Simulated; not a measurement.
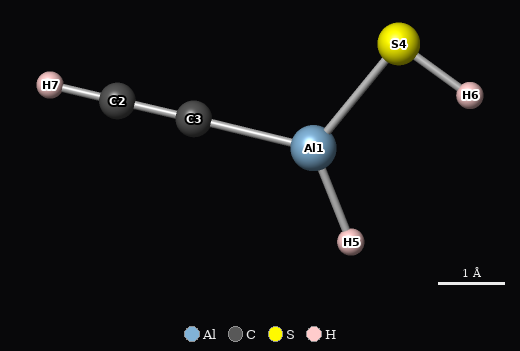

The structure as given in the input (ball-and-stick view, seen at a tilt; atoms are numbered from 1 in the order of the input). Sticks mark near contacts. Bond lengths as drawn: Al–C 1.90 Å, Al–H 1.57 Å, Al–S 2.18 Å, C–C 1.21 Å, C–H 1.07 Å and H–S 1.34 Å.

Single-point calculation of C$_{2}$H$_{3}$AlS

System: C$_{2}$H$_{3}$AlS.
Method: RKS wB97M-V/def2-TZVPP.

The geometry comes from this level: PBE0-D4/def2-TZVP.

## Input
```yaml
crystal:
  periodic: [false, false, false]
  atoms:
    - {symbol: Al, position_ang: [-0.615174, 0.994099, 0.199209]}
    - {symbol: C, position_ang: [1.492002, -1.290822, 0.220842]}
    - {symbol: C, position_ang: [0.673568, -0.399390, 0.218933]}
    - {symbol: S, position_ang: [-0.754798, 2.205862, 2.000206]}
    - {symbol: H, position_ang: [-1.545703, 1.280547, -1.037921]}
    - {symbol: H, position_ang: [-1.733795, 2.974624, 1.492166]}
    - {symbol: H, position_ang: [2.214217, -2.075996, 0.224982]}
basis:
  gaussian: {orbitals: def2-TZVPP}
hamiltonian: {xc: {name: wB97M-V}}
```

Command:
```bash
dft run in.yaml --threads 2 --pin off --events-out ev --progress --plain --max-ram 4352MiB
```

## The program's output
```
Functional definition: wB97M-V
  name "wB97M-V"
  cite "Mardirossian & Head-Gordon, J. Chem. Phys. 144, 214110 (2016) doi:10.1063/1.4952647"
  cite "Becke, J. Chem. Phys. 107, 8554 (1997) doi:10.1063/1.475007"
  cite "Vydrov & Van Voorhis, J. Chem. Phys. 133, 244103 (2010) doi:10.1063/1.3521275"
  # Of w^i u^j: cxij and so on, Table III.
  parameter omega = 0.3/bohr
  parameter cx = 0.15
  parameter cx01 = 1.007
  parameter cx10 = 0.259
  parameter css00 = 0.443
  parameter css04 = -1.437
  parameter css10 = -4.535
  parameter css20 = -3.390
  parameter css43 = 4.278
  parameter cos00 = 1.000
  parameter cos10 = 1.358
  parameter cos20 = 2.924
  parameter cos21 = -8.812
  parameter cos60 = -1.390
  parameter cos61 = 9.142
  parameter b = 6.0
  parameter c = 0.01
  gx(w, u) = 1 - cx + cx01*u + cx10*w
  gss(w, u) = css00 + css04*u^4 + css10*w + css20*w^2 + css43*w^4*u^3
  gos(w, u) = cos00 + cos10*w + (cos20 + cos21*u)*w^2 + (cos60 + cos61*u)*w^6
  exchange = spin_sum(e_x_unif_sr(omega)*gx(b97_w, b97_u_x)) + cx*exact_x_sr(omega) + exact_x_lr(omega)
  correlation = spin_sum(e_c_pw_mod_same_spin*gss(b97_w, b97_u_same))
      + integral(e_c_pw_mod_opposite_spin*gos(b97_w_opposite, b97_u_opposite)) + vv10(b, c)
1100 factors; their error is unknown
248 factors; integrals over basis functions are off by at most 1.3e-5 eV
mean field evaluation 1: about -19550.6056 eV, gradient 3.8e1 eV
mean field evaluation 2: about -19552.5424 eV, gradient 2.6e1 eV
mean field evaluation 4: about -19554.1440 eV, gradient 2.2e0 eV
mean field evaluation 8: about -19554.1672 eV, gradient 3.6e-2 eV
mean field -19554.16721969 eV, -718.6023910328 hartree, gradient 6.7e-5 eV, S^2 0.000000; 0 other end points of the search recorded, 0 dependent functions left out
reference -19554.16726861 eV, -718.6023928308 hartree; 22, 22 occupied and 166, 166 virtual orbitals, 1100 factors
Total energy: -19554.16726861 eV, -718.6023928308 hartree
```

## Summary

```json
{"quantity": "outcome", "value": "converged"}
{"quantity": "total energy", "value": "−19554.1673 eV"}
{"quantity": "SCF solution under orbital rotations", "value": "stable"}
{"quantity": "hardware", "value": "2 threads of Arm Neoverse V2, 23 GiB of memory available, shared host"}
{"quantity": "wall time", "value": "7.5 s (CPU time 14 s)"}
{"quantity": "peak memory", "value": "0.38 GiB"}
```
